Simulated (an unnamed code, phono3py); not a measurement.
# Lattice thermal conductivity of NaCl from first principles

NaCl, cubic, space group Fm3̄m (No. 225), a = 5.464 Å. LDA force constants from the unnamed code, conductivity by phono3py, at the computed lattice constants; third-order terms from a 3 × 3 × 3 supercell, between atoms up to 4.9 Å apart, 19 × 19 × 19 phonon wavevectors.

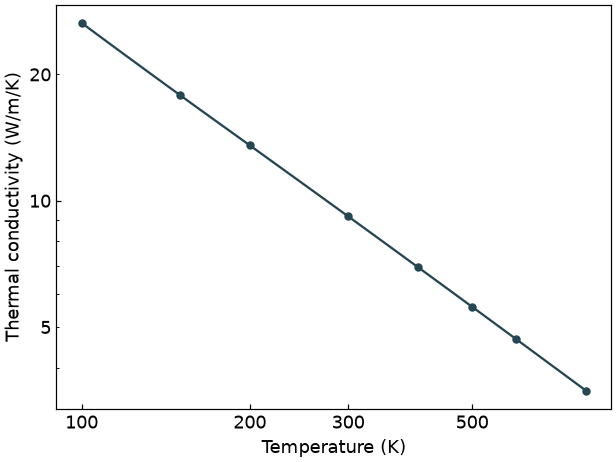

At 300 K the lattice conducts 9.2 W/m/K. From 300 K up the conductivity falls as T to the power −0.98, close to the 1/T that scattering between three phonons gives. Three-phonon scattering and scattering by natural isotopes are included in the relaxation-time approximation, which counts normal processes as resistive and so tends to lie low. Four-phonon processes, which would lower the values, aren't included, nor are surfaces and defects, which limit real samples at low temperature.

Measured cost of the runs behind these results (LDA, NaCl, 2 atoms in the unit cell, third-order supercell 3×3×3, dense mesh 19×19×19), all on 8 threads of Arm Neoverse V2, shared host:

| program | run | k-mesh | cutoff | q-mesh | supercell | wall time |
| --- | --- | --- | --- | --- | --- | --- |
| unnamed code | finite-displacement phonons and thermal conductivity | 6×6×6 | 420 eV | 6×6×6 | – | 20 min |
| phono3py | three-phonon scattering from given force constants | – | – | – | 6×6×6 | 23 s |
